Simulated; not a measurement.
## Elastic-constant calculation, with input and output: LiPb

System: LiPb (2 atoms in the cell).
Method: DFT, PBEsol, PAW with the program's default frozen-core files, scalar-relativistic; elastic constants from stresses of strained cells, no spin polarisation.

The structure derives from an entry of the Crystallography Open Database. It belongs to a series of runs on one base structure; here: ions clamped, PAW files. Figures and captions count atoms from 1; the log counts them from 0 in places.

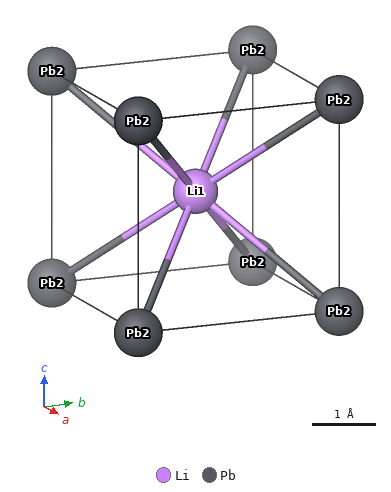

Fig. 1: The input geometry (ball-and-stick view of the cell of the calculation, seen slightly off an axis; atoms are numbered from 1 in the order of the input). Near neighbours in the crystal (not all of them lie inside the picture): Li has 8 Pb at 3.04 Å; Pb has 8 Li at 3.04 Å.

The input
```yaml
crystal:
  lattice:
    - [3.51256616185, 0.0, 0.0]
    - [0.0, 3.51256616185, 0.0]
    - [0.0, 0.0, 3.51256616185]
  atoms:
    - { symbol: Li, position: [0.5, 0.5, 0.5] }
    - { symbol: Pb, position: [0.0, 0.0, 0.0] }
kpoints:
  mp_grid: { grid: [14, 14, 14] }
scf:
  occupations: { method: fermi_dirac, width: 0.1 }
hamiltonian:
  xc: pbesol
  pseudopotentials: { kind: paw }
elastic:
  mode: clamped_ion
  stencil: two_point
  amplitude: 0.005
```

Hardware: 1 thread of Intel Xeon (Granite Rapids), 64 GiB of memory available, shared host.

Launched with:
```bash
dft run input.yaml --threads 1 --pin off --max-ram 2048MiB --backend cpu --events-out ev --progress --plain --runs-dir out
```

The program's output
```
Engine: dft, x86_64-unknown-linux-gnu
Pseudopotentials: kind: paw
Pseudopotential: Li, paw, valence charge 3, recommended cutoff 420 eV (normal), Li.paw
Pseudopotential: Pb, paw, valence charge 14, recommended cutoff 420 eV (normal), Pb.paw
Functional definition: PBEsol
  exchange = pbesol_x
  correlation = pbesol_c
Crystal: 2 atoms, lattice volume = 43.338 Å³
Basis set: ecut = 420 eV, 847 PW (Γ)
Bands: 13, of which v1, the nominal top of the filled ones, is band 9 counted from 1 (8 counted from 0)
Symmetry: 48 space group operations
Space group: Pm-3m (ITA 221), of the structure as read, at distance tolerance 3.5e-5 Å
k-points: 120 of 2744
Non-local potential: Li, projectors of the file, l = 0: 3, l = 1: 2, l = 2: 1
Non-local potential: Pb, projectors of the file, l = 0: 2, l = 1: 2, l = 2: 2, l = 3: 2
PAW form: soft (Blöchl's): semilocal exchange-correlation on the pseudo side does not see the compensation charge
PAW frozen core: Pb, regenerated for the run's functional, and the local potential with it (the file was generated under x = pbe(κ = 0.804, μ = 0.2195149727645171), c = pbe(β = 0.06672455060314922))
PAW one-centre angular grid: Li, 110 points (default); XC on 64 Gauss nodes
PAW one-centre angular grid: Pb, 590 points (default); XC on 64 Gauss nodes
Initial density: superposition of atomic densities (neutral atoms: chi_scale 0, normalization atom), corrected by the library's trained network
Initial wavefunctions: pseudopotential atomic-orbital guess
Functional: x = pbesol(κ = 0.804, μ = 0.12345679012345678), c = pbesol(β = 0.046)
SCF iter   1: F=—  HF=-11958.545058 eV  |F-HF|=—  |Δ(HF+E_count)|=         —  Δρ=2.10e-3  dr2=1.10e-3  ethr=1.77e-3  ⟨swp⟩=6.1  Hψ=8987  notcnv=0
preconditioner: auto → none  [metal: Δε(μ)=0.056 eV  Ē_g=17.830 eV  σ=0.100 eV  W_gap=0.14  n_scr=6 (ndim 8)  ℏωp=21.8 eV  f_vac=0.000  D(μ)=0.63/eV (n_scr^D=0)  sad-step TF]
SCF iter   2: F=—  HF=-11958.543636 eV  |F-HF|=—  |Δ(HF+E_count)|=   1.42e-3  Δρ=1.15e-3  dr2=4.06e-4  ethr=6.45e-6  ⟨swp⟩=2.3  Hψ=3412  notcnv=0
SCF iter   3: F=—  HF=-11958.543501 eV  |F-HF|=—  |Δ(HF+E_count)|=   1.36e-4  Δρ=5.72e-4  dr2=2.01e-4  ethr=2.39e-6  ⟨swp⟩=2.0  Hψ=2575  notcnv=0
SCF iter   4: F=—  HF=-11958.543405 eV  |F-HF|=—  |Δ(HF+E_count)|=   9.56e-5  Δρ=1.31e-4  dr2=1.40e-5  ethr=1.18e-6  ⟨swp⟩=2.2  Hψ=2339  notcnv=0
SCF iter   5: F=—  HF=-11958.543398 eV  |F-HF|=—  |Δ(HF+E_count)|=   7.20e-6  Δρ=3.23e-5  dr2=9.79e-7  ethr=8.26e-8  ⟨swp⟩=2.0  Hψ=2457  notcnv=0
SCF iter   6: F=—  HF=-11958.543399 eV  |F-HF|=—  |Δ(HF+E_count)|=   8.87e-7  Δρ=1.61e-5  dr2=2.47e-7  ethr=5.76e-9  ⟨swp⟩=1.9  Hψ=2266  notcnv=0
SCF iter   7: F=—  HF=-11958.543399 eV  |F-HF|=—  |Δ(HF+E_count)|=   1.06e-7  Δρ=4.45e-6  dr2=1.95e-8  ethr=1.45e-9  ⟨swp⟩=2.6  Hψ=2410  notcnv=0
SCF iter   8: F=—  HF=-11958.543399 eV  |F-HF|=—  |Δ(HF+E_count)|=   9.76e-9  Δρ=5.17e-7  dr2=2.59e-10  ethr=1.14e-10  ⟨swp⟩=2.1  Hψ=2447  notcnv=0
SCF iter   9: F=—  HF=-11958.543399 eV  |F-HF|=—  |Δ(HF+E_count)|=  1.29e-10  Δρ=1.97e-8  dr2=3.47e-13  ethr=1.53e-12  ⟨swp⟩=2.0  Hψ=2478  notcnv=0
SCF iter  10: F=-11958.543399 eV  HF=-11958.543399 eV  |F-HF|=3.64e-12  |Δ(HF+E_count)|=  3.64e-12  Δρ=1.38e-9  dr2=1.32e-15  ethr=1.00e-12  ⟨swp⟩=4.8  Hψ=5673  notcnv=0
SCF 1 converged in 10 iterations: F = -11958.543399 eV  dr2 = 1.32e-15
  greatest PAW one-centre occupation: 1.000 electrons in one spin orbital (limit 2), on the Li atom at site 0 (counted from 0), in its partial waves of l = 0
Crystal: 2 atoms, lattice volume = 43.122 Å³
Symmetry: 16 space group operations
k-points: 288 of 2744
Initial density: handed on by an earlier stage of this run
Initial wavefunctions: those handed on with the density
iter 1 solved again at ethr=2.35e-7 eV; its pass at ethr=3.10e-3 eV (dr2=4.00e-5 eV) is discarded
SCF iter   1: F=—  HF=-11958.543197 eV  |F-HF|=—  |Δ(HF+E_count)|=         —  Δρ=1.57e-4  dr2=1.44e-5  ethr=2.35e-7  ⟨swp⟩=3.5  Hψ=29115  notcnv=0  defer=3
preconditioner: auto → none  [metal: Δε(μ)=0.032 eV  Ē_g=17.872 eV  σ=0.100 eV  W_gap=0.08  n_scr=6 (ndim 8)  ℏωp=21.9 eV  f_vac=0.000  D(μ)=0.63/eV (n_scr^D=0)]
SCF iter   2: F=—  HF=-11958.543191 eV  |F-HF|=—  |Δ(HF+E_count)|=   5.38e-6  Δρ=7.48e-5  dr2=1.21e-6  ethr=8.46e-8  ⟨swp⟩=2.8  Hψ=5829  notcnv=0  defer=3
SCF iter   3: F=—  HF=-11958.543192 eV  |F-HF|=—  |Δ(HF+E_count)|=   3.68e-7  Δρ=2.06e-5  dr2=8.07e-8  ethr=7.15e-9  ⟨swp⟩=2.1  Hψ=5262  notcnv=0  defer=3
SCF iter   4: F=—  HF=-11958.543192 eV  |F-HF|=—  |Δ(HF+E_count)|=   2.34e-8  Δρ=4.07e-6  dr2=4.04e-9  ethr=4.75e-10  ⟨swp⟩=2.0  Hψ=4161  notcnv=0  defer=3
SCF iter   5: F=—  HF=-11958.543192 eV  |F-HF|=—  |Δ(HF+E_count)|=   1.88e-9  Δρ=2.26e-7  dr2=1.65e-11  ethr=2.37e-11  ⟨swp⟩=2.2  Hψ=4479  notcnv=0  defer=3
SCF iter   6: F=—  HF=-11958.543192 eV  |F-HF|=—  |Δ(HF+E_count)|=  1.27e-11  Δρ=5.25e-8  dr2=4.78e-13  ethr=9.68e-14 (applied; sched 1.00e-12)  ⟨swp⟩=2.5  Hψ=6093  notcnv=0  defer=24
SCF iter   7: F=-11958.543192 eV  HF=-11958.543192 eV  |F-HF|=3.64e-12  |Δ(HF+E_count)|=    0.00e0  Δρ=2.67e-9  dr2=2.21e-15  ethr=1.00e-12  ⟨swp⟩=4.2  Hψ=11602  notcnv=0
SCF 2 converged in 7 iterations: F = -11958.543192 eV  dr2 = 2.21e-15
Crystal: 2 atoms, lattice volume = 43.555 Å³
iter 1 solved again at ethr=9.77e-11 eV; its pass at ethr=3.10e-3 eV (dr2=1.66e-8 eV) is discarded
SCF iter   1: F=—  HF=-11958.543194 eV  |F-HF|=—  |Δ(HF+E_count)|=         —  Δρ=2.75e-5  dr2=1.67e-8  ethr=9.77e-11  ⟨swp⟩=2.3  Hψ=27545  notcnv=0  defer=2
preconditioner: auto → none  [metal: Δε(μ)=0.032 eV  Ē_g=17.827 eV  σ=0.100 eV  W_gap=0.08  n_scr=6 (ndim 8)  ℏωp=21.8 eV  f_vac=0.000  D(μ)=0.63/eV (n_scr^D=0)]
SCF iter   2: F=—  HF=-11958.543194 eV  |F-HF|=—  |Δ(HF+E_count)|=   2.32e-7  Δρ=1.37e-5  dr2=2.73e-9  ethr=9.77e-11  ⟨swp⟩=1.3  Hψ=3846  notcnv=0  defer=2
SCF iter   3: F=—  HF=-11958.543194 eV  |F-HF|=—  |Δ(HF+E_count)|=   7.64e-8  Δρ=2.08e-6  dr2=6.81e-11  ethr=1.60e-11  ⟨swp⟩=1.3  Hψ=3901  notcnv=0  defer=2
SCF iter   4: F=—  HF=-11958.543194 eV  |F-HF|=—  |Δ(HF+E_count)|=   1.79e-9  Δρ=2.37e-7  dr2=5.39e-12  ethr=4.00e-13 (applied; sched 1.00e-12)  ⟨swp⟩=2.0  Hψ=5839  notcnv=0  defer=6
SCF iter   5: F=-11958.543194 eV  HF=-11958.543194 eV  |F-HF|=3.64e-12  |Δ(HF+E_count)|=  1.82e-11  Δρ=1.32e-8  dr2=5.17e-14  ethr=1.00e-12  ⟨swp⟩=3.9  Hψ=15230  notcnv=0
SCF 3 converged in 5 iterations: F = -11958.543194 eV  dr2 = 5.17e-14
Symmetry: 8 space group operations
k-points: 456 of 2744
iter 1 solved again at ethr=5.70e-8 eV; its pass at ethr=3.10e-3 eV (dr2=9.69e-6 eV) is discarded
SCF iter   1: F=—  HF=-11958.543347 eV  |F-HF|=—  |Δ(HF+E_count)|=         —  Δρ=1.33e-4  dr2=8.75e-6  ethr=5.70e-8  ⟨swp⟩=3.2  Hψ=45943  notcnv=0  defer=3
preconditioner: auto → none  [metal: Δε(μ)=0.019 eV  Ē_g=17.852 eV  σ=0.100 eV  W_gap=0.05  n_scr=6 (ndim 8)  ℏωp=21.8 eV  f_vac=0.000  D(μ)=0.63/eV (n_scr^D=0)]
SCF iter   2: F=—  HF=-11958.543346 eV  |F-HF|=—  |Δ(HF+E_count)|=   6.31e-7  Δρ=6.05e-5  dr2=1.66e-6  ethr=5.15e-8  ⟨swp⟩=1.0  Hψ=5896  notcnv=0  defer=3
SCF iter   3: F=—  HF=-11958.543346 eV  |F-HF|=—  |Δ(HF+E_count)|=   2.49e-7  Δρ=4.66e-6  dr2=5.09e-9  ethr=9.78e-9  ⟨swp⟩=1.0  Hψ=5925  notcnv=0  defer=3
SCF iter   4: F=—  HF=-11958.543346 eV  |F-HF|=—  |Δ(HF+E_count)|=   5.72e-9  Δρ=4.41e-7  dr2=5.51e-11  ethr=2.99e-11  ⟨swp⟩=2.2  Hψ=9485  notcnv=0  defer=3
SCF iter   5: F=—  HF=-11958.543346 eV  |F-HF|=—  |Δ(HF+E_count)|=  2.00e-11  Δρ=8.98e-8  dr2=3.50e-12  ethr=3.24e-13 (applied; sched 1.00e-12)  ⟨swp⟩=2.0  Hψ=9359  notcnv=0  defer=15
SCF iter   6: F=—  HF=-11958.543346 eV  |F-HF|=—  |Δ(HF+E_count)|=  1.82e-12  Δρ=2.05e-8  dr2=1.46e-13  ethr=2.06e-14 (applied; sched 1.00e-12)  ⟨swp⟩=2.0  Hψ=9351  notcnv=0  defer=32
SCF iter   7: F=-11958.543346 eV  HF=-11958.543346 eV  |F-HF|=0.00e0  |Δ(HF+E_count)|=    0.00e0  Δρ=4.35e-9  dr2=3.72e-15  ethr=1.00e-12  ⟨swp⟩=4.1  Hψ=19078  notcnv=0
SCF 4 converged in 7 iterations: F = -11958.543346 eV  dr2 = 3.72e-15
iter 1 solved again at ethr=2.86e-11 eV; its pass at ethr=3.10e-3 eV (dr2=4.86e-9 eV) is discarded
SCF iter   1: F=—  HF=-11958.543346 eV  |F-HF|=—  |Δ(HF+E_count)|=         —  Δρ=8.54e-6  dr2=5.34e-9  ethr=2.86e-11  ⟨swp⟩=2.3  Hψ=43603  notcnv=0  defer=6
SCF iter   2: F=—  HF=-11958.543346 eV  |F-HF|=—  |Δ(HF+E_count)|=   3.60e-9  Δρ=4.24e-6  dr2=7.17e-10  ethr=2.86e-11  ⟨swp⟩=2.8  Hψ=9131  notcnv=0  defer=6
SCF iter   3: F=—  HF=-11958.543346 eV  |F-HF|=—  |Δ(HF+E_count)|=   1.52e-9  Δρ=1.09e-6  dr2=3.95e-11  ethr=4.22e-12  ⟨swp⟩=2.0  Hψ=8071  notcnv=0  defer=6
SCF iter   4: F=—  HF=-11958.543346 eV  |F-HF|=—  |Δ(HF+E_count)|=  1.09e-10  Δρ=1.76e-7  dr2=9.31e-13  ethr=2.32e-13 (applied; sched 1.00e-12)  ⟨swp⟩=3.0  Hψ=10003  notcnv=0  defer=20
SCF iter   5: F=-11958.543346 eV  HF=-11958.543346 eV  |F-HF|=7.28e-12  |Δ(HF+E_count)|=  9.09e-12  Δρ=6.33e-9  dr2=3.16e-15  ethr=1.00e-12  ⟨swp⟩=4.5  Hψ=18350  notcnv=0
SCF 5 converged in 5 iterations: F = -11958.543346 eV  dr2 = 3.16e-15
SCF converged after 10 iterations
Free energy (F): -11958.543399 eV
Harris-Foulkes:  -11958.543399 eV  (|F-HF|=3.64e-12)
Internal energy: -11958.522925 eV  (E = F + TS)
E sigma→0 (E₀):  -11958.533162 eV
Entropy (-TS):   -0.020474 eV (-10.237 meV/atom)
Fermi energy:    8.352798 eV
--- Per-component energies (eV) ---
  E_band       = -139.066375
  E_kinetic    = 312.528015
  E_local      = -1232.007909  (includes V_loc(G=0)·N_el)
  E_nonlocal   = 318.335418
  E_hartree    = 479.194394
  E_xc         = -229.616602
  E_vxc        = -146.644839  (∫ρ·V_xc dr)
  E_paw        = -10276.724066  (= ΣΔE_a)
  E_vpaw       = -349.665904  (= ΣTr[D̂ρ^β])
  E_aug_tail   = 0.000057  (compensation charges beyond the density's cutoff)
  E_ewald      = -1330.294348
  E_core_change = 0.062117  (= ΣΔE_core)
  E_smearing   = -0.020474  (= −TS)
  E_closure    = 0.000000  (closes the sum)
  Σ components = -11958.543399   (vs F -11958.543399, Δ=0.00e0)
--- Forces (eV/Å), atoms counted from 1 ---
  atom   1  Li     0.00000000    -0.00000000     0.00000000
  atom   2  Pb    -0.00000000     0.00000000    -0.00000000
  max |Σ_I F_I| component: 2.50e-30 eV/Å
--- Stress (GPa, compression-positive) ---
       -0.001319      -0.000000       0.000000
       -0.000000      -0.001319       0.000000
        0.000000       0.000000      -0.001319
  P = ⅓ Tr σ = -0.0013 GPa (-0.013 kbar)
--- Band table (eV; the first three rows and the last of 120) ---
  k-point 0: bands = ["-37.6393", "-8.4939", "-8.4939", "-8.2292", "-8.2292", "-8.2292", "-2.2508", "10.6625", "10.6625", "10.6625", "14.0057", "14.8687", "14.8687"]
  k-point 1: bands = ["-37.6393", "-8.4931", "-8.4823", "-8.2333", "-8.2333", "-8.2288", "-2.1989", "10.0354", "10.7345", "10.7345", "14.1451", "14.9119", "15.4582"]
  k-point 2: bands = ["-37.6391", "-8.4909", "-8.4499", "-8.2450", "-8.2450", "-8.2278", "-2.0450", "8.8008", "10.9477", "10.9477", "14.2313", "15.0417", "16.9016"]
  k-point 119: bands = ["-37.6353", "-8.4119", "-8.4119", "-8.4119", "-8.0937", "-8.0937", "2.6910", "7.7456", "7.7456", "7.7456", "10.8809", "10.8809", "10.8809"]
--- Elastic constants: 2 strain directions × 2 members + reference (group order 48) ---
  dense FFT box of the reference and of every strained cell: 24×24×24
  strains applied: 11, 23; error gains: componentwise 1.00 (the most a stress slope's error grows in a printed constant), spectral 1.73 (1 for all six strains in a standard setting)
  C = ∂σ_k/∂η_j (tension-positive GPa; Voigt order 11 22 33 23 13 12):
        60.935     23.503     23.503     -0.000     -0.000     -0.000
        23.503     60.935     23.503     -0.000     -0.000     -0.000
        23.503     23.503     60.935     -0.000     -0.000     -0.000
        -0.000     -0.000     -0.000     15.760      0.000      0.000
        -0.000     -0.000      0.000      0.000     15.760      0.000
         0.000     -0.000     -0.000      0.000      0.000     15.760
  reference stress σ⁰ (GPa):      0.001      0.001      0.001     -0.000     -0.000      0.000
  C* (energy form; C + prestress term) asymmetry max|C*_kj − C*_jk| = 2.132e-14 GPa — a small one proves nothing (zero by symmetry where the batch's group is 432, −43m or m−3m); a large one is finite-difference/SCF noise where every solve meets its electron count
  moduli (Voigt/Reuss/Hill, GPa): K = 35.98/35.98/35.98   G = 16.94/16.82/16.88   E = 43.80   ν = 0.297
  mechanically stable: yes (min eigenvalue of sym C = 15.76 GPa)
  strain η (Voigt 11):  stress-route row diagonal C_11 = 60.93 GPa, energy-path curvature d²(F+E_count+ΔE)/dδ²/Ω₀ = 60.92 GPa
         δ    σ_11 (GPa)             F (eV)   n_scf  n_hpsi   n_pw
    -5.000e-3      -0.3096      -11958.5431918       7   71681    868
     5.000e-3       0.2997      -11958.5431944       5   61503    876
  strain η (Voigt 23):  stress-route row diagonal C_44 = 15.76 GPa, energy-path curvature d²(F+E_count+ΔE)/dδ²/Ω₀ = 15.75 GPa
         δ    σ_23 (GPa)             F (eV)   n_scf  n_hpsi   n_pw
    -5.000e-3      -0.0788      -11958.5433458       7  113165    876
     5.000e-3       0.0788      -11958.5433458       5   97296    876
```

File elastic.tsv
```
# convention: tension-positive GPa; Voigt order 11 22 33 23 13 12; engineering shear strains; stresses and constants hold the Pulay correction, whose part of sigma0, of c and of each member's stress the lines and columns named pulay_correction_..._gpa give (of
# sigma0_gpa = 1.3187387367e-3 1.3187387367e-3 1.3187387367e-3 -0.0000000000e0 -0.0000000000e0 9.7710940535e-18
# pulay_correction_sigma0_gpa = -1.4933503033e-2 -1.4933503033e-2 -1.4933503033e-2 -0.0000000000e0 -0.0000000000e0 7.0682103975e-22
# c_energy_asymmetry_gpa = 2.1316282073e-14
# group_order = 48
# error_gain_componentwise = 1.0000000000e0	error_gain_spectral = 1.7320508076e0
# k_voigt_gpa = 3.5980500980e1	k_reuss_gpa = 3.5980500980e1	k_hill_gpa = 3.5980500980e1
# g_voigt_gpa = 1.6942400453e1	g_reuss_gpa = 1.6822830513e1	g_hill_gpa = 1.6882615483e1
# youngs_gpa = 4.3797662947e1	poisson = 2.9712315581e-1
# min_eigenvalue_gpa = 1.5760176269e1	stable = true
# k	c_k1_gpa	c_k2_gpa	c_k3_gpa	c_k4_gpa	c_k5_gpa	c_k6_gpa	c_energy_k1_gpa	c_energy_k2_gpa	c_energy_k3_gpa	c_energy_k4_gpa	c_energy_k5_gpa	c_energy_k6_gpa	pulay_correction_c_k1_gpa	pulay_correction_c_k2_gpa	pulay_correction_c_k3_gpa	pulay_correction_c_k4_gpa	pu
```

Summary

- outcome: converged
- space group (tolerance 0.01 Å): Pm-3m (221)
- electrons treated: 17
- free energy: −11958.5434 eV
- Fermi energy: 8.353 eV
- pressure: 0.00 GPa
- largest force (length of the vector): under 0.001 eV/Å
- wall time: 23 s
- peak memory: 0.56 GiB

Spin–orbit coupling is left out, which matters for Pb.
